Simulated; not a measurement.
## ZnO (P6_3mc): the host for defect calculations

Aim: the runs on the perfect crystal ZnO (P6_3mc) that a defect calculation needs first.

Method: plane-wave PAW DFT, r2SCAN; single point of the host's primitive cell on a dense mesh; PAW set soft_1, in the first sound run; inputs show where later runs differ.

## 1. The starting structure

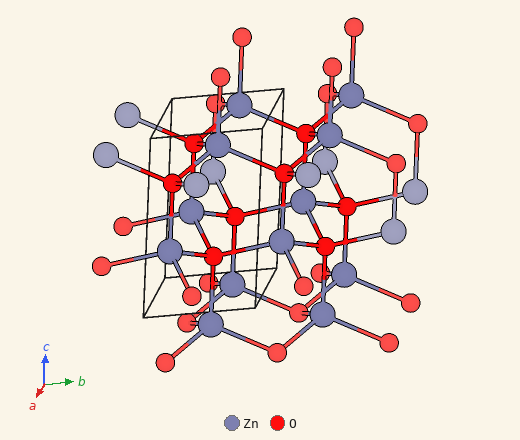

The cell as given, slightly off an axis (zinc blue, oxygen red). 2×2×1 cells are drawn. Some periodic images of atoms are drawn too.

## 2. Primitive cell on a dense mesh

A dense mesh gives the host's converged energy, against which the supercell's sampling is tested.

dense/input.yaml reads:

```yaml
crystal:
  lattice:
    - [3.2348954936, 0.0, 0.0]
    - [-1.6174477468, 2.8015016761, 0.0]
    - [0.0, 0.0, 5.2122085006]
  atoms:
    - { symbol: Zn, position: [0.6666666667, 0.3333333333, 0.5004175159] }
    - { symbol: Zn, position: [0.3333333333, 0.6666666667, 0.0004175159] }
    - { symbol: O, position: [0.6666666667, 0.3333333333, 0.8798924841] }
    - { symbol: O, position: [0.3333333333, 0.6666666667, 0.3798924841] }
basis:
  ecutwfc: 500
  xc_grid: 2
hamiltonian:
  xc: r2scan
  pseudopotentials: { kind: paw, paw: { folder: soft_1 } }
kpoints:
  mp_grid: { grid: [10, 10, 6] }
scf:
  occupations: { method: fermi_dirac, width: 0.01 }
  max_iter: 80
```

Started as:

```bash
$ dft run input.yaml --threads 8 --pin off --max-ram 15073MiB --backend cpu --events-out ev --progress --plain --runs-dir out
```

Numbers of over 12 decimals in the logs are rounded to 6 here.

The program printed:

```text
Engine: dft, aarch64-unknown-linux-gnu
Pseudopotentials: kind: paw
Pseudopotential: Zn, paw, valence charge 12, recommended cutoff 500 eV (meta_gga), soft_1/Zn.paw
Pseudopotential: O, paw, valence charge 6, recommended cutoff 500 eV (meta_gga), soft_1/O.paw
Functional definition: r2SCAN
  parameter k0 = 0.174
  parameter k1 = 0.065
  parameter a1 = 4.9479
  exchange = r2scan_x(k0 = k0, k1 = k1, a1 = a1)
  correlation = r2scan_c
Crystal: 4 atoms, lattice volume = 47.236 Å³
Basis set: ecut = 500 eV, 1165 PW (Γ), exchange–correlation on 48×48×80 points (8 copies of the dense FFT grid, shifted against one another)
Bands: 22, of which v1, the nominal top of the filled ones, is band 18 counted from 1 (17 counted from 0)
Symmetry: 12 space group operations
Space group: P63mc (ITA 186), of the structure as read, at distance tolerance 3.6e-5 Å
k-points: 56 of 600 (time reversal used)
Non-local potential: Zn, projectors of the file, l = 0: 2, l = 1: 2, l = 2: 3, l = 3: 1
Non-local potential: O, projectors of the file, l = 0: 2, l = 1: 2, l = 2: 1
PAW form: soft (Blöchl's): semilocal exchange-correlation on the pseudo side does not see the compensation charge
PAW frozen core: Zn, regenerated for the run's functional (the file was generated under x = pbe(κ = 0.804, μ = 0.219515), c = pbe(β = 0.066725))
PAW frozen core: O, regenerated for the run's functional (the file was generated under x = pbe(κ = 0.804, μ = 0.219515), c = pbe(β = 0.066725))
PAW one-centre angular grid: Zn, 590 points (default); XC on 160 Gauss nodes
PAW one-centre angular grid: O, 302 points (default); XC on 160 Gauss nodes
Initial density: superposition of atomic densities (chi_scale 0.1, normalization cell, long waves kept (reshape's long-wave potential 0.00 eV rms))
Initial wavefunctions: pseudopotential atomic-orbital guess
Functional: x = r2scan, c = r2scan; τ floored in thin density (d = 2e-4 eV/Å³)
SCF iter   1: F=—  HF=-7790.853507 eV  |F-HF|=—  |Δ(HF+E_count)|=         —  Δρ=1.24e-1  dr2=3.82e0  dr2_τ=8.77e-2  ethr=3.10e-3  ⟨swp⟩=6.1  Hψ=6316  notcnv=0
preconditioner: auto → Resta (q_TF=auto, 2.608 Å⁻¹)  ε∞=5.7  [insulator: Δε(μ)=1.688 eV  Ē_g=14.889 eV  σ=0.010 eV  W_gap=1.00  n_scr=22 (ndim 8)  ℏωp=32.4 eV  f_vac=0.000  D(μ)=0.00/eV (n_scr^D=0)  ε∞_Penn≈5.7]
SCF iter   2: F=—  HF=-7789.893877 eV  |F-HF|=—  |Δ(HF+E_count)|=   9.60e-1  Δρ=3.02e-2  dr2=3.59e-1  dr2_τ=1.73e-2  ethr=3.10e-3  ⟨swp⟩=3.0  Hψ=3000  notcnv=0
SCF iter   3: F=—  HF=-7789.854250 eV  |F-HF|=—  |Δ(HF+E_count)|=   3.96e-2  Δρ=2.15e-2  dr2=1.72e-1  dr2_τ=3.93e-3  ethr=9.96e-4  ⟨swp⟩=2.0  Hψ=2799  notcnv=0
SCF iter   4: F=—  HF=-7789.854445 eV  |F-HF|=—  |Δ(HF+E_count)|=   1.95e-4  Δρ=8.20e-3  dr2=1.49e-2  dr2_τ=5.75e-4  ethr=4.79e-4  ⟨swp⟩=2.8  Hψ=2411  notcnv=0
SCF iter   5: F=—  HF=-7789.865689 eV  |F-HF|=—  |Δ(HF+E_count)|=   1.12e-2  Δρ=3.03e-3  dr2=3.83e-3  dr2_τ=1.53e-4  ethr=4.15e-5  ⟨swp⟩=2.8  Hψ=2900  notcnv=0
SCF iter   6: F=—  HF=-7789.864743 eV  |F-HF|=—  |Δ(HF+E_count)|=   9.46e-4  Δρ=1.39e-3  dr2=4.63e-4  dr2_τ=1.03e-5  ethr=1.07e-5  ⟨swp⟩=2.7  Hψ=2445  notcnv=0
SCF iter   7: F=—  HF=-7789.864844 eV  |F-HF|=—  |Δ(HF+E_count)|=   1.01e-4  Δρ=3.27e-4  dr2=3.40e-5  dr2_τ=1.48e-6  ethr=1.29e-6  ⟨swp⟩=2.0  Hψ=2351  notcnv=0
SCF iter   8: F=—  HF=-7789.864841 eV  |F-HF|=—  |Δ(HF+E_count)|=   3.04e-6  Δρ=5.02e-5  dr2=9.80e-7  dr2_τ=1.46e-8  ethr=9.45e-8  ⟨swp⟩=2.0  Hψ=2124  notcnv=0
SCF iter   9: F=-7789.864841 eV  HF=-7789.864841 eV  |F-HF|=2.20e-9  |Δ(HF+E_count)|=   1.91e-7  Δρ=7.24e-6  dr2=1.92e-8  dr2_τ=1.14e-9  ethr=2.78e-10  ⟨swp⟩=1.1  Hψ=3709  notcnv=0
SCF 1 converged in 9 iterations: F = -7789.864841 eV  dr2 = 1.92e-8
  greatest PAW one-centre occupation: 0.987 electrons in one spin orbital (limit 2), on the Zn atom at site 0 (counted from 0), in its partial waves of l = 2
SCF converged after 9 iterations
Free energy (F): -7789.864841 eV
Harris-Foulkes:  -7789.864841 eV  (|F-HF|=2.20e-9)
Internal energy: -7789.864841 eV  (E = F + TS)
E sigma→0 (E₀):  -7789.864841 eV
Fermi energy:    7.539011 eV
--- Per-component energies (eV) ---
  E_band       = 47.847030
  E_kinetic    = 629.976279
  E_local      = -4446.295142  (includes V_loc(G=0)·N_el)
  E_nonlocal   = 1767.647086
  E_hartree    = 1676.904392
  E_xc         = -280.241701
  E_vxc        = -304.725238  (∫ρ·V_xc dr)
  E_paw        = -4167.118959  (= ΣΔE_a)
  E_vpaw       = -970.514757  (= ΣTr[D̂ρ^β])
  E_aug_tail   = 0.000657  (compensation charges beyond the density's cutoff)
  E_vtau       = 17.947553  (kinetic-family band-sum trace: ∫τ·v_τ [+ j·A + Jᵃ·Aᵃ] dr)
  E_ewald      = -2970.308336
  E_core_change = -0.429116  (= ΣΔE_core)
  E_smearing   = -0.000000  (= −TS)
  E_closure    = -0.000000  (closes the sum)
  Σ components = -7789.864841   (vs F -7789.864841, Δ=0.00e0)
```

Wall time 3.7 s (8 threads of Arm Neoverse V1, shared host); peak memory 0.5 GiB.

The column dr2 measures how far the density is from self-consistency, as an energy; F and HF (Harris–Foulkes) agree once it is small.

## 3. Self-consistent run

This step: plane-wave PAW DFT, r2SCAN; single point of the defect-free supercell, a test of its k-points; PAW set soft_1.

System of this step: ZnO (P6_3mc). The cell holds 72 atoms: 36 Zn and 36 O. Its edges and angles: a = 9.705 Å, b = 9.705 Å, c = 10.424 Å, α = 90.0°, β = 90.0°, γ = 120.0°.

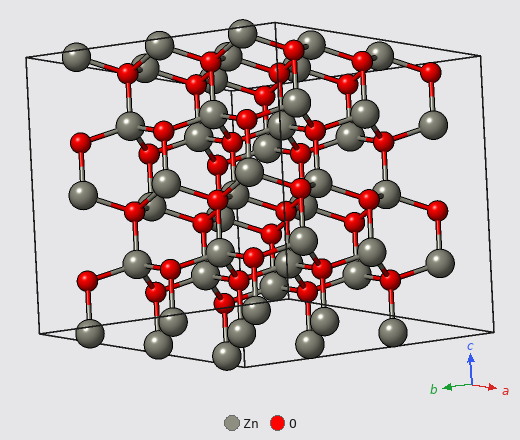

The cell of this step (zinc grey, oxygen red). Some periodic images of atoms are drawn too.

pristine.sampling/input.yaml reads:

```yaml
crystal:
  lattice:
    - [9.7046864809, 0.0, 0.0]
    - [-4.8523432405, 8.4045050282, 0.0]
    - [0.0, 0.0, 10.4244170012]
  atoms:
    - { symbol: Zn, position: [0.2222222222, 0.1111111111, 0.250208758] }
    - { symbol: Zn, position: [0.1111111111, 0.2222222222, 0.000208758] }
    - { symbol: O, position: [0.2222222222, 0.1111111111, 0.439946242] }
    - { symbol: O, position: [0.1111111111, 0.2222222222, 0.189946242] }
    - { symbol: Zn, position: [0.2222222222, 0.1111111111, 0.750208758] }
    - { symbol: Zn, position: [0.1111111111, 0.2222222222, 0.500208758] }
    - { symbol: O, position: [0.2222222222, 0.1111111111, 0.939946242] }
    - { symbol: O, position: [0.1111111111, 0.2222222222, 0.689946242] }
    - { symbol: Zn, position: [0.2222222222, 0.4444444444, 0.250208758] }
    - { symbol: Zn, position: [0.1111111111, 0.5555555556, 0.000208758] }
    - { symbol: O, position: [0.2222222222, 0.4444444444, 0.439946242] }
    - { symbol: O, position: [0.1111111111, 0.5555555556, 0.189946242] }
    - { symbol: Zn, position: [0.2222222222, 0.4444444444, 0.750208758] }
    - { symbol: Zn, position: [0.1111111111, 0.5555555556, 0.500208758] }
    - { symbol: O, position: [0.2222222222, 0.4444444444, 0.939946242] }
    - { symbol: O, position: [0.1111111111, 0.5555555556, 0.689946242] }
    - { symbol: Zn, position: [0.2222222222, 0.7777777778, 0.250208758] }
    - { symbol: Zn, position: [0.1111111111, 0.8888888889, 0.000208758] }
    - { symbol: O, position: [0.2222222222, 0.7777777778, 0.439946242] }
    - { symbol: O, position: [0.1111111111, 0.8888888889, 0.189946242] }
    - { symbol: Zn, position: [0.2222222222, 0.7777777778, 0.750208758] }
    - { symbol: Zn, position: [0.1111111111, 0.8888888889, 0.500208758] }
    - { symbol: O, position: [0.2222222222, 0.7777777778, 0.939946242] }
    - { symbol: O, position: [0.1111111111, 0.8888888889, 0.689946242] }
    - { symbol: Zn, position: [0.5555555556, 0.1111111111, 0.250208758] }
    - { symbol: Zn, position: [0.4444444444, 0.2222222222, 0.000208758] }
    - { symbol: O, position: [0.5555555556, 0.1111111111, 0.439946242] }
    - { symbol: O, position: [0.4444444444, 0.2222222222, 0.189946242] }
    - { symbol: Zn, position: [0.5555555556, 0.1111111111, 0.750208758] }
    - { symbol: Zn, position: [0.4444444444, 0.2222222222, 0.500208758] }
    - { symbol: O, position: [0.5555555556, 0.1111111111, 0.939946242] }
    - { symbol: O, position: [0.4444444444, 0.2222222222, 0.689946242] }
    - { symbol: Zn, position: [0.5555555556, 0.4444444444, 0.250208758] }
    - { symbol: Zn, position: [0.4444444444, 0.5555555556, 0.000208758] }
    - { symbol: O, position: [0.5555555556, 0.4444444444, 0.439946242] }
    - { symbol: O, position: [0.4444444444, 0.5555555556, 0.189946242] }
    - { symbol: Zn, position: [0.5555555556, 0.4444444444, 0.750208758] }
    - { symbol: Zn, position: [0.4444444444, 0.5555555556, 0.500208758] }
    - { symbol: O, position: [0.5555555556, 0.4444444444, 0.939946242] }
    - { symbol: O, position: [0.4444444444, 0.5555555556, 0.689946242] }
    - { symbol: Zn, position: [0.5555555556, 0.7777777778, 0.250208758] }
    - { symbol: Zn, position: [0.4444444444, 0.8888888889, 0.000208758] }
    - { symbol: O, position: [0.5555555556, 0.7777777778, 0.439946242] }
    - { symbol: O, position: [0.4444444444, 0.8888888889, 0.189946242] }
    - { symbol: Zn, position: [0.5555555556, 0.7777777778, 0.750208758] }
    - { symbol: Zn, position: [0.4444444444, 0.8888888889, 0.500208758] }
    - { symbol: O, position: [0.5555555556, 0.7777777778, 0.939946242] }
    - { symbol: O, position: [0.4444444444, 0.8888888889, 0.689946242] }
    - { symbol: Zn, position: [0.8888888889, 0.1111111111, 0.250208758] }
    - { symbol: Zn, position: [0.7777777778, 0.2222222222, 0.000208758] }
    - { symbol: O, position: [0.8888888889, 0.1111111111, 0.439946242] }
    - { symbol: O, position: [0.7777777778, 0.2222222222, 0.189946242] }
    - { symbol: Zn, position: [0.8888888889, 0.1111111111, 0.750208758] }
    - { symbol: Zn, position: [0.7777777778, 0.2222222222, 0.500208758] }
    - { symbol: O, position: [0.8888888889, 0.1111111111, 0.939946242] }
    - { symbol: O, position: [0.7777777778, 0.2222222222, 0.689946242] }
    - { symbol: Zn, position: [0.8888888889, 0.4444444444, 0.250208758] }
    - { symbol: Zn, position: [0.7777777778, 0.5555555556, 0.000208758] }
    - { symbol: O, position: [0.8888888889, 0.4444444444, 0.439946242] }
    - { symbol: O, position: [0.7777777778, 0.5555555556, 0.189946242] }
    - { symbol: Zn, position: [0.8888888889, 0.4444444444, 0.750208758] }
    - { symbol: Zn, position: [0.7777777778, 0.5555555556, 0.500208758] }
    - { symbol: O, position: [0.8888888889, 0.4444444444, 0.939946242] }
    - { symbol: O, position: [0.7777777778, 0.5555555556, 0.689946242] }
    - { symbol: Zn, position: [0.8888888889, 0.7777777778, 0.250208758] }
    - { symbol: Zn, position: [0.7777777778, 0.8888888889, 0.000208758] }
    - { symbol: O, position: [0.8888888889, 0.7777777778, 0.439946242] }
    - { symbol: O, position: [0.7777777778, 0.8888888889, 0.189946242] }
    - { symbol: Zn, position: [0.8888888889, 0.7777777778, 0.750208758] }
    - { symbol: Zn, position: [0.7777777778, 0.8888888889, 0.500208758] }
    - { symbol: O, position: [0.8888888889, 0.7777777778, 0.939946242] }
    - { symbol: O, position: [0.7777777778, 0.8888888889, 0.689946242] }
basis:
  ecutwfc: 500
  xc_grid: 2
hamiltonian:
  xc: r2scan
  pseudopotentials: { kind: paw, paw: { folder: soft_1 } }
kpoints:
  mp_grid: { grid: [1, 1, 1], shift: [0.25, 0.25, 0.25] }
scf:
  occupations: { method: fermi_dirac, width: 0.01 }
  max_iter: 80
```

The program printed:

```text
[...]
Crystal: 72 atoms, lattice volume = 850.248 Å³
Basis set: ecut = 500 eV, 21561 PW (Γ), exchange–correlation on 144×144×160 points (8 copies of the dense FFT grid, shifted against one another)
Bands: 396, of which v1, the nominal top of the filled ones, is band 324 counted from 1 (323 counted from 0)
Symmetry: 36 space group operations
k-points: 1
[...]
SCF iter   1: F=—  HF=-140235.940415 eV  |F-HF|=—  |Δ(HF+E_count)|=         —  Δρ=1.24e-1  dr2=6.87e1  dr2_τ=1.53e0  ethr=3.10e-3  ⟨swp⟩=7.0  Hψ=1687  notcnv=0  defer=3
[...]
SCF iter   3: F=—  HF=-140217.921385 eV  |F-HF|=—  |Δ(HF+E_count)|=   7.81e-1  Δρ=2.14e-2  dr2=3.08e0  dr2_τ=6.96e-2  ethr=9.99e-4  ⟨swp⟩=2.0  Hψ=726  notcnv=0  defer=45
automatic band count: iteration 3 solves 375 bands in place of 396: the levels show a gap, and the empty bands left out lie too high to hold charge; the band table lists the bands solved (type scf.n_extra_bands for more)
SCF iter   4: F=—  HF=-140217.938258 eV  |F-HF|=—  |Δ(HF+E_count)|=   1.69e-2  Δρ=8.24e-3  dr2=2.66e-1  dr2_τ=1.12e-2  ethr=4.75e-4  ⟨swp⟩=2.0  Hψ=624  notcnv=0  defer=45
[...]
SCF iter  10: F=-140218.126219 eV  HF=-140218.126219 eV  |F-HF|=3.32e-9  |Δ(HF+E_count)|=   1.96e-8  Δρ=1.73e-6  dr2=2.82e-8  dr2_τ=1.52e-9  ethr=1.22e-10  ⟨swp⟩=1.0  Hψ=997  notcnv=0
SCF 1 converged in 10 iterations: F = -140218.126219 eV  dr2 = 2.82e-8
[...]
SCF converged after 10 iterations
Free energy (F): -140218.126219 eV
[...]
Internal energy: -140218.126219 eV  (E = F + TS)
E sigma→0 (E₀):  -140218.126219 eV
Fermi energy:    8.111506 eV
[...]
```

Elapsed: 24 s, on 8 threads; peak memory 2.6 GiB; 2.9 min of CPU time.

Numbers from this step:

| Item | Value |
| --- | --- |
| energy over dense mesh | -0.007765 eV/atom |

(Continued in part 2 of 3.)

[Logs are printed without paths, hosts, clocks, repeated set-up lines and the standing remarks that a program may print on its own settings, such as how far it seeks lower states.]

[Hosts, paths, dates, database ids (printed as entryN), source tags and the programs' standing remarks are cut or masked in the printed files.]

[Runs of the host that timed out are not shown.]

[For some hosts the program warned that the k-mesh of the response run may be too coarse for force constants and the static dielectric constant; such warnings are not always shown.]

[The program warned that the k-mesh of a response run behind this text may be too coarse: force constants, and the static dielectric constant and all else formed from them, are not shown converged.]
